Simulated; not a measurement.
# C$_{2}$H$_{6}$SSi: molecular dynamics (part 1 of 2)

System: C$_{2}$H$_{6}$SSi.
Method: RKS revPBE-d3bjatm/6-31G*.

The geometry comes from this level: PBE0-D4/def2-TZVP. Figures and captions count atoms from 1; the log counts them from 0 in places.

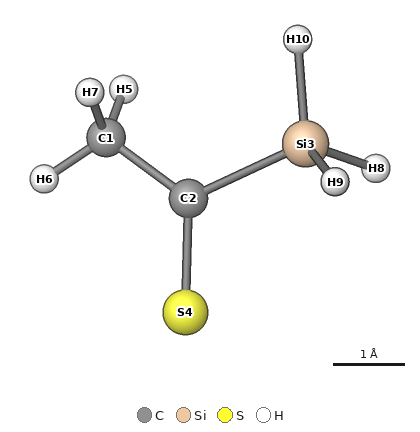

Fig. 1: The input geometry (ball-and-stick view, seen at a tilt; atoms are numbered from 1 in the order of the input). Bond lengths as drawn: C–C 1.49 Å, C–H 1.09 to 1.10 Å, C–S 1.62 Å, C–Si 1.90 Å and H–Si 1.48 to 1.49 Å.

## The input
```yaml
crystal:
  periodic: [false, false, false]
  atoms:
    - {symbol: C, position_ang: [-0.270384, 1.268896, -0.696894]}
    - {symbol: C, position_ang: [-0.666285, 0.005104, -0.017446]}
    - {symbol: Si, position_ang: [0.655790, -1.175574, 0.654006]}
    - {symbol: S, position_ang: [-2.204440, -0.456286, 0.188295]}
    - {symbol: H, position_ang: [0.382317, 1.046012, -1.549357]}
    - {symbol: H, position_ang: [-1.137261, 1.836276, -1.036745]}
    - {symbol: H, position_ang: [0.331050, 1.884543, -0.017599]}
    - {symbol: H, position_ang: [0.566532, -2.454475, -0.092292]}
    - {symbol: H, position_ang: [0.406063, -1.403554, 2.097187]}
    - {symbol: H, position_ang: [2.019819, -0.602242, 0.473644]}
basis:
  gaussian: {orbitals: "6-31G*"}
hamiltonian: {xc: {name: revPBE}, dispersion: d3bjatm}
md: {timestep: 0.5 fs, n_steps: 30, ensemble: nvt_langevin, temperature: 300, initial_velocities: maxwell_boltzmann, friction: 0.01, seed: 359}
```

Run on 2 threads of Intel Xeon @ 2.50GHz, 108 GiB of memory available, shared host.

Launch command:
```bash
dft run in.yaml --threads 2 --pin off --events-out ev --progress --plain --max-ram 4352MiB
```

## What the program printed
```
Functional definition: revPBE
  name "revPBE"
  cite "Zhang & Yang, Phys. Rev. Lett. 80, 890 (1998) doi:10.1103/PhysRevLett.80.890"
  cite "Perdew, Burke & Ernzerhof, Phys. Rev. Lett. 77, 3865 (1996) doi:10.1103/PhysRevLett.77.3865"
  parameter kappa = 1.245
  parameter beta = 0.06672455060314922
  exchange = pbe_x(kappa = kappa, mu = beta*pi^2/3)
  correlation = pbe_c(beta = beta)
1014 factors; their error is unknown
mean field evaluation 1: about -20872.1070 eV, gradient 5.2e1 eV
mean field evaluation 2: about -20852.5826 eV, gradient 9.3e1 eV
mean field evaluation 4: about -20878.6686 eV, gradient 8.4e0 eV
mean field evaluation 8: about -20878.8653 eV, gradient 3.2e-1 eV
mean field evaluation 16: about -20878.7873 eV, gradient 3.1e-4 eV
mean field -20878.78733419 eV, -767.2812823810 hartree, gradient 1.3e-5 eV, S^2 0.000000; 0 other end points of the search recorded, 0 dependent functions left out
the calculation of the forces begins
reference -20878.78737579 eV, -767.2812839098 hartree; 24, 24 occupied and 56, 56 virtual orbitals, 1014 factors
md step     0: t =     0.00 fs  T =   270.0 K  F+E_penalty+E_count = -20879.37754851 eV  E_kin = 0.349002 eV  (28 SCF iters)
these checks for a lower state are left out or cut short: starts, cluster_reference, orbital_swaps, neighbouring_geometries, increment
1014 factors; their error is unknown
mean field -20878.78012983 eV, -767.2810176257 hartree, gradient 6.4e-6 eV, S^2 0.000000; 0 other end points of the search recorded, 0 dependent functions left out
the calculation of the forces begins
reference -20878.78017144 eV, -767.2810191549 hartree; 24, 24 occupied and 56, 56 virtual orbitals, 1014 factors
md step     1: t =     0.50 fs  T =   265.6 K  F+E_penalty+E_count = -20879.37054316 eV  E_kin = 0.343359 eV  (31 SCF iters)
[... from here on the SCF iterations and repeated set-up lines of each step are left out, up to the last step ...]
md step     2: t =     1.00 fs  T =   244.9 K  F+E_penalty+E_count = -20879.35827513 eV  E_kin = 0.316494 eV  (31 SCF iters)
md step     3: t =     1.50 fs  T =   231.8 K  F+E_penalty+E_count = -20879.34253176 eV  E_kin = 0.299569 eV  (32 SCF iters)
md step     4: t =     2.00 fs  T =   221.1 K  F+E_penalty+E_count = -20879.32533404 eV  E_kin = 0.285776 eV  (32 SCF iters)
md step     5: t =     2.50 fs  T =   194.7 K  F+E_penalty+E_count = -20879.31074181 eV  E_kin = 0.251618 eV  (31 SCF iters)
md step     6: t =     3.00 fs  T =   188.8 K  F+E_penalty+E_count = -20879.30039462 eV  E_kin = 0.244008 eV  (32 SCF iters)
md step     7: t =     3.50 fs  T =   193.6 K  F+E_penalty+E_count = -20879.29364389 eV  E_kin = 0.250298 eV  (31 SCF iters)
md step     8: t =     4.00 fs  T =   185.6 K  F+E_penalty+E_count = -20879.28972197 eV  E_kin = 0.239864 eV  (32 SCF iters)
md step     9: t =     4.50 fs  T =   188.6 K  F+E_penalty+E_count = -20879.28834706 eV  E_kin = 0.243822 eV  (32 SCF iters)
md step    10: t =     5.00 fs  T =   190.5 K  F+E_penalty+E_count = -20879.28862926 eV  E_kin = 0.246250 eV  (31 SCF iters)
md step    11: t =     5.50 fs  T =   199.7 K  F+E_penalty+E_count = -20879.28906364 eV  E_kin = 0.258088 eV  (32 SCF iters)
md step    12: t =     6.00 fs  T =   199.3 K  F+E_penalty+E_count = -20879.28890494 eV  E_kin = 0.257553 eV  (32 SCF iters)
md step    13: t =     6.50 fs  T =   193.5 K  F+E_penalty+E_count = -20879.28689089 eV  E_kin = 0.250146 eV  (31 SCF iters)
md step    14: t =     7.00 fs  T =   176.9 K  F+E_penalty+E_count = -20879.28304442 eV  E_kin = 0.228605 eV  (32 SCF iters)
md step    15: t =     7.50 fs  T =   170.0 K  F+E_penalty+E_count = -20879.27773874 eV  E_kin = 0.219772 eV  (32 SCF iters)
md step    16: t =     8.00 fs  T =   174.0 K  F+E_penalty+E_count = -20879.27132091 eV  E_kin = 0.224868 eV  (32 SCF iters)
md step    17: t =     8.50 fs  T =   173.9 K  F+E_penalty+E_count = -20879.26504243 eV  E_kin = 0.224798 eV  (28 SCF iters)
md step    18: t =     9.00 fs  T =   165.7 K  F+E_penalty+E_count = -20879.26030346 eV  E_kin = 0.214229 eV  (31 SCF iters)
md step    19: t =     9.50 fs  T =   172.9 K  F+E_penalty+E_count = -20879.25856442 eV  E_kin = 0.223534 eV  (32 SCF iters)
md step    20: t =    10.00 fs  T =   166.0 K  F+E_penalty+E_count = -20879.26113856 eV  E_kin = 0.214597 eV  (32 SCF iters)
md step    21: t =    10.50 fs  T =   185.5 K  F+E_penalty+E_count = -20879.26877000 eV  E_kin = 0.239817 eV  (32 SCF iters)
md step    22: t =    11.00 fs  T =   208.5 K  F+E_penalty+E_count = -20879.28167855 eV  E_kin = 0.269563 eV  (32 SCF iters)
md step    23: t =    11.50 fs  T =   229.9 K  F+E_penalty+E_count = -20879.29692252 eV  E_kin = 0.297215 eV  (31 SCF iters)
md step    24: t =    12.00 fs  T =   248.2 K  F+E_penalty+E_count = -20879.31202576 eV  E_kin = 0.320824 eV  (31 SCF iters)
md step    25: t =    12.50 fs  T =   263.1 K  F+E_penalty+E_count = -20879.32419739 eV  E_kin = 0.340115 eV  (33 SCF iters)
md step    26: t =    13.00 fs  T =   274.6 K  F+E_penalty+E_count = -20879.33165192 eV  E_kin = 0.354915 eV  (32 SCF iters)
md step    27: t =    13.50 fs  T =   269.0 K  F+E_penalty+E_count = -20879.33527059 eV  E_kin = 0.347774 eV  (32 SCF iters)
md step    28: t =    14.00 fs  T =   258.3 K  F+E_penalty+E_count = -20879.33538325 eV  E_kin = 0.333933 eV  (33 SCF iters)
md step    29: t =    14.50 fs  T =   246.0 K  F+E_penalty+E_count = -20879.33224679 eV  E_kin = 0.317959 eV  (33 SCF iters)
these checks for a lower state are left out or cut short: starts, cluster_reference, orbital_swaps, neighbouring_geometries, increment
1014 factors; their error is unknown
mean field -20878.75308459 eV, -767.2800237317 hartree, gradient 7.7e-6 eV, S^2 0.000000; 0 other end points of the search recorded, 0 dependent functions left out
the calculation of the forces begins
reference -20878.75312668 eV, -767.2800252782 hartree; 24, 24 occupied and 56, 56 virtual orbitals, 1014 factors
1014 factors; their error is unknown
mean field evaluation 256: about -20878.8247 eV, gradient 1.8e0 eV
mean field -20878.75308459 eV, -767.2800237317 hartree, gradient 2.0e-5 eV, S^2 0.000000; 1 other end points of the search recorded, 0 dependent functions left out
the calculation of the forces begins
reference -20878.75312668 eV, -767.2800252782 hartree; 24, 24 occupied and 56, 56 virtual orbitals, 1014 factors
md step    30: t =    15.00 fs  T =   249.9 K  F+E_penalty+E_count = -20879.32639495 eV  E_kin = 0.322982 eV  (30 SCF iters)
```

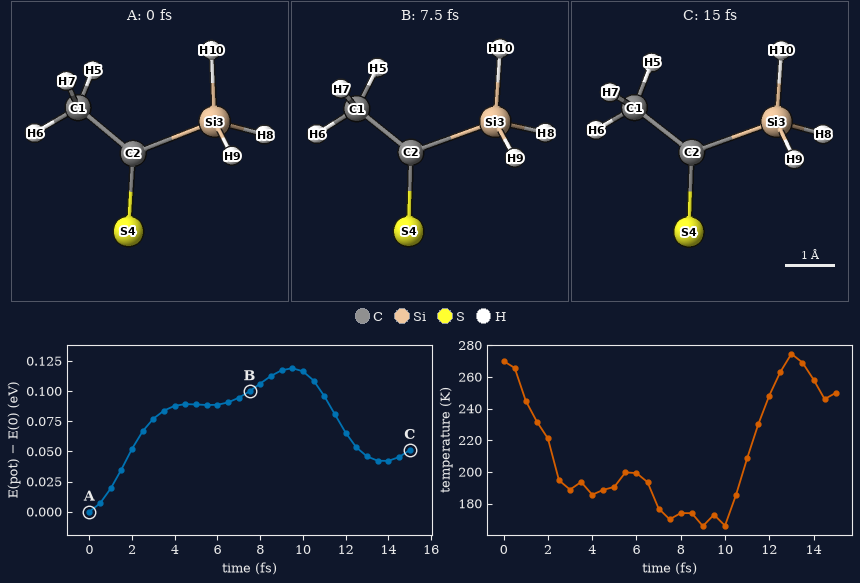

Fig. 2: Frames of the molecular dynamics (ball-and-stick, seen at a tilt) above the curves, on which the letters mark them. The trajectory kept here has 31 frames over 15 fs. The temperature starts at 270 K, ranges from 166 to 275 K and averages 216 K over the second half. The potential energy ends 0.051 eV above its first value. After an unweighted best fit of the last frame on the first, the root-mean-square displacement is 0.19 Å, and H7 has moved furthest (0.36 Å).

```
Total energy: -20879.32643703 eV, -767.3010940450 hartree
Atom 0 at    -0.255029     1.306396    -0.788799 Å, force     0.287160     0.277303    -0.157621 eV/Å
Atom 1 at    -0.625433     0.049192    -0.008449 Å, force    -0.090149     0.096285    -0.539789 eV/Å
Atom 2 at     0.666515    -1.213722     0.695842 Å, force    -0.312764     0.335891    -0.046542 eV/Å
Atom 3 at    -2.194621    -0.439461     0.171427 Å, force     0.024059     0.042027     0.095605 eV/Å
Atom 4 at     0.612419     1.108127    -1.475035 Å, force    -0.223377     0.126820     0.526680 eV/Å
Atom 5 at    -1.073774     1.726082    -1.429507 Å, force     0.157159    -0.406142     0.560779 eV/Å
Atom 6 at     0.045635     2.112344    -0.057708 Å, force     0.023106    -0.470710    -0.436948 eV/Å
Atom 7 at     0.542251    -2.456829    -0.106986 Å, force    -0.138144    -0.219032    -0.081824 eV/Å
Atom 8 at     0.323889    -1.450822     2.128527 Å, force     0.019315    -0.049458     0.053650 eV/Å
Atom 9 at     2.094382    -0.813087     0.570814 Å, force     0.253635     0.267016     0.026011 eV/Å
Dipole moment:     0.376110     0.244378    -0.113553 e Å
```

## Trajectory as extended XYZ (Å, eV, eV/Å), 31 frames, from step=0 to step=30
```
10
Properties=species:S:1:pos:R:3:forces:R:3 step=0 time_fs=0.0 energy=-20879.37755 temperature=270.0
C    -0.2704    1.2689   -0.6969    0.0614   0.1344  -0.0702
C    -0.6663    0.0051   -0.0174    0.6923   0.0815  -0.0224
Si    0.6558   -1.1756    0.6540    0.1509  -0.0090   0.0169
S    -2.2044   -0.4563    0.1883   -1.2860  -0.3779   0.1664
H     0.3823    1.0460   -1.5494    0.2269  -0.0574  -0.2984
H    -1.1373    1.8363   -1.0367   -0.2796   0.2254  -0.1333
H     0.3311    1.8845   -0.0176    0.2092   0.2262   0.2203
H     0.5665   -2.4545   -0.0923   -0.0081  -0.2355  -0.1180
H     0.4061   -1.4036    2.0972   -0.0336  -0.0563   0.2546
H     2.0198   -0.6022    0.4736    0.2666   0.0686  -0.0159
10
Properties=species:S:1:pos:R:3:forces:R:3 step=1 time_fs=0.5 energy=-20879.37054 temperature=265.6
C    -0.2716    1.2667   -0.6985    0.1455   0.4748   0.1457
C    -0.6667    0.0090   -0.0193    0.7298  -0.0737   0.0907
Si    0.6549   -1.1765    0.6561    0.1364   0.1114  -0.1196
S    -2.2033   -0.4557    0.1877   -1.3094  -0.3819   0.1676
H     0.3934    1.0407   -1.5357    0.2890  -0.0595  -0.4141
H    -1.1414    1.8281   -1.0502   -0.1746   0.1983  -0.1140
H     0.3287    1.8942   -0.0106   -0.0090   0.0373   0.0104
H     0.5676   -2.4480   -0.0914   -0.0363  -0.3353  -0.1700
H     0.4050   -1.4040    2.0905   -0.0629  -0.0769   0.4113
H     2.0228   -0.6178    0.4723    0.2914   0.1053  -0.0080
10
Properties=species:S:1:pos:R:3:forces:R:3 step=2 time_fs=1.0 energy=-20879.35827 temperature=244.9
C    -0.2727    1.2646   -0.7002    0.2202   0.8065   0.2804
C    -0.6669    0.0130   -0.0212    0.7450  -0.2321   0.2025
Si    0.6541   -1.1773    0.6582    0.1343   0.2112  -0.2512
S    -2.2023   -0.4550    0.1871   -1.3174  -0.3824   0.1673
H     0.4052    1.0349   -1.5239    0.3085  -0.0429  -0.4701
H    -1.1466    1.8208   -1.0636   -0.0310   0.1494  -0.0772
H     0.3267    1.9030   -0.0031   -0.2089  -0.1390  -0.1941
H     0.5689   -2.4430   -0.0908   -0.0644  -0.4128  -0.2094
H     0.4041   -1.4044    2.0851   -0.0890  -0.0946   0.5491
H     2.0265   -0.6337    0.4702    0.3028   0.1368   0.0025
10
Properties=species:S:1:pos:R:3:forces:R:3 step=3 time_fs=1.5 energy=-20879.34253 temperature=231.8
C    -0.2739    1.2629   -0.7020    0.3246   1.0904   0.3378
C    -0.6670    0.0167   -0.0231    0.7576  -0.3793   0.3039
Si    0.6534   -1.1782    0.6602    0.1599   0.2969  -0.3790
S    -2.2013   -0.4543    0.1865   -1.3232  -0.3835   0.1678
H     0.4175    1.0290   -1.5148    0.2774  -0.0080  -0.4586
H    -1.1514    1.8142   -1.0769    0.1051   0.1018  -0.0389
H     0.3243    1.9116    0.0043   -0.3800  -0.2977  -0.3819
H     0.5705   -2.4396   -0.0903   -0.0918  -0.4685  -0.2377
H     0.4029   -1.4051    2.0807   -0.1115  -0.1089   0.6691
H     2.0322   -0.6496    0.4680    0.2820   0.1567   0.0174
10
Properties=species:S:1:pos:R:3:forces:R:3 step=4 time_fs=2.0 energy=-20879.32533 temperature=221.1
C    -0.2752    1.2613   -0.7039    0.4541   1.3236   0.3177
C    -0.6669    0.0204   -0.0248    0.7564  -0.5236   0.4001
Si    0.6527   -1.1792    0.6620    0.2057   0.3578  -0.4978
S    -2.2005   -0.4533    0.1858   -1.3203  -0.3839   0.1684
H     0.4298    1.0225   -1.5082    0.2003   0.0453  -0.3898
H    -1.1561    1.8078   -1.0900    0.2305   0.0586  -0.0014
H     0.3207    1.9196    0.0109   -0.5157  -0.4311  -0.5452
H     0.5723   -2.4378   -0.0908   -0.1172  -0.4944  -0.2493
H     0.4016   -1.4063    2.0774   -0.1310  -0.1203   0.7634
H     2.0394   -0.6652    0.4666    0.2371   0.1680   0.0340
10
Properties=species:S:1:pos:R:3:forces:R:3 step=5 time_fs=2.5 energy=-20879.31074 temperature=194.7
C    -0.2764    1.2603   -0.7060    0.5572   1.4909   0.2201
C    -0.6664    0.0240   -0.0265    0.7225  -0.6629   0.4898
Si    0.6522   -1.1801    0.6635    0.2516   0.3765  -0.5824
S    -2.1999   -0.4524    0.1851   -1.2930  -0.3785   0.1664
H     0.4414    1.0152   -1.5036    0.1002   0.1107  -0.2917
H    -1.1607    1.8018   -1.1036    0.3568   0.0107   0.0440
H     0.3156    1.9261    0.0157   -0.5983  -0.5152  -0.6617
H     0.5749   -2.4379   -0.0920   -0.1410  -0.4863  -0.2417
H     0.4007   -1.4078    2.0764   -0.1437  -0.1245   0.8081
H     2.0469   -0.6806    0.4661    0.1877   0.1786   0.0490
10
Properties=species:S:1:pos:R:3:forces:R:3 step=6 time_fs=3.0 energy=-20879.30039 temperature=188.8
C    -0.2774    1.2596   -0.7083    0.6465   1.5839   0.0853
C    -0.6656    0.0274   -0.0283    0.6690  -0.7979   0.5729
Si    0.6518   -1.1810    0.6650    0.2804   0.3639  -0.6264
S    -2.1994   -0.4516    0.1842   -1.2511  -0.3692   0.1627
H     0.4519    1.0079   -1.5003   -0.0011   0.1788  -0.1881
H    -1.1640    1.7960   -1.1174    0.4516  -0.0238   0.0841
H     0.3084    1.9307    0.0188   -0.6313  -0.5507  -0.7324
H     0.5779   -2.4395   -0.0936   -0.1627  -0.4561  -0.2219
H     0.3993   -1.4105    2.0776   -0.1461  -0.1195   0.7994
H     2.0538   -0.6953    0.4654    0.1449   0.1906   0.0644
10
Properties=species:S:1:pos:R:3:forces:R:3 step=7 time_fs=3.5 energy=-20879.29364 temperature=193.6
C    -0.2785    1.2593   -0.7106    0.7429   1.6135  -0.0668
C    -0.6646    0.0307   -0.0299    0.6093  -0.9320   0.6515
Si    0.6518   -1.1822    0.6664    0.2954   0.3307  -0.6319
S    -2.1989   -0.4508    0.1833   -1.2074  -0.3598   0.1591
H     0.4621    1.0002   -1.4973   -0.1084   0.2538  -0.0787
H    -1.1662    1.7897   -1.1307    0.5118  -0.0405   0.1100
H     0.2990    1.9339    0.0214   -0.6270  -0.5513  -0.7721
H     0.5802   -2.4422   -0.0956   -0.1808  -0.4080  -0.1925
H     0.3973   -1.4146    2.0810   -0.1378  -0.1059   0.7408
H     2.0604   -0.7091    0.4646    0.1020   0.1995   0.0807
10
Properties=species:S:1:pos:R:3:forces:R:3 step=8 time_fs=4.0 energy=-20879.28972 temperature=185.6
C    -0.2796    1.2593   -0.7129    0.8299   1.5988  -0.2271
C    -0.6633    0.0340   -0.0314    0.5304  -1.0655   0.7224
Si    0.6520   -1.1836    0.6675    0.3068   0.2907  -0.5878
S    -2.1983   -0.4502    0.1824   -1.1530  -0.3481   0.1551
H     0.4715    0.9922   -1.4948   -0.2080   0.3322   0.0258
H    -1.1674    1.7836   -1.1437    0.5482  -0.0490   0.1295
H     0.2877    1.9358    0.0234   -0.5911  -0.5217  -0.7870
H     0.5825   -2.4455   -0.0978   -0.1965  -0.3553  -0.1603
H     0.3944   -1.4184    2.0865   -0.1197  -0.0857   0.6331
H     2.0672   -0.7216    0.4645    0.0531   0.2036   0.0964
10
Properties=species:S:1:pos:R:3:forces:R:3 step=9 time_fs=4.5 energy=-20879.28835 temperature=188.6
C    -0.2806    1.2596   -0.7155    0.8898   1.5452  -0.3729
C    -0.6616    0.0372   -0.0325    0.4349  -1.1911   0.7813
Si    0.6522   -1.1849    0.6685    0.3208   0.2399  -0.5186
S    -2.1978   -0.4496    0.1815   -1.0845  -0.3323   0.1501
H     0.4798    0.9851   -1.4921   -0.2839   0.4009   0.1036
H    -1.1677    1.7774   -1.1566    0.5619  -0.0487   0.1411
H     0.2751    1.9368    0.0241   -0.5301  -0.4629  -0.7718
H     0.5850   -2.4495   -0.1002   -0.2100  -0.2921  -0.1220
H     0.3910   -1.4221    2.0934   -0.0968  -0.0626   0.4984
H     2.0742   -0.7327    0.4656   -0.0021   0.2036   0.1107
10
Properties=species:S:1:pos:R:3:forces:R:3 step=10 time_fs=5.0 energy=-20879.28863 temperature=190.5
C    -0.2813    1.2602   -0.7183    0.9249   1.4481  -0.5022
C    -0.6599    0.0403   -0.0335    0.3339  -1.3063   0.8311
Si    0.6524   -1.1861    0.6697    0.3313   0.1629  -0.4433
S    -2.1975   -0.4491    0.1806   -1.0079  -0.3128   0.1442
H     0.4885    0.9791   -1.4880   -0.3430   0.4609   0.1551
H    -1.1670    1.7710   -1.1689    0.5554  -0.0384   0.1392
H     0.2611    1.9371    0.0237   -0.4460  -0.3746  -0.7232
H     0.5870   -2.4546   -0.1031   -0.2193  -0.2058  -0.0710
H     0.3881   -1.4266    2.1015   -0.0712  -0.0356   0.3470
H     2.0810   -0.7426    0.4673   -0.0580   0.2015   0.1233
```

Time and hardware: the run behind this (10 atoms in its input) took 55 s (wall time) on 2 threads of Intel Xeon Platinum 8259CL. The machine was shared with other jobs. The program was a development build.
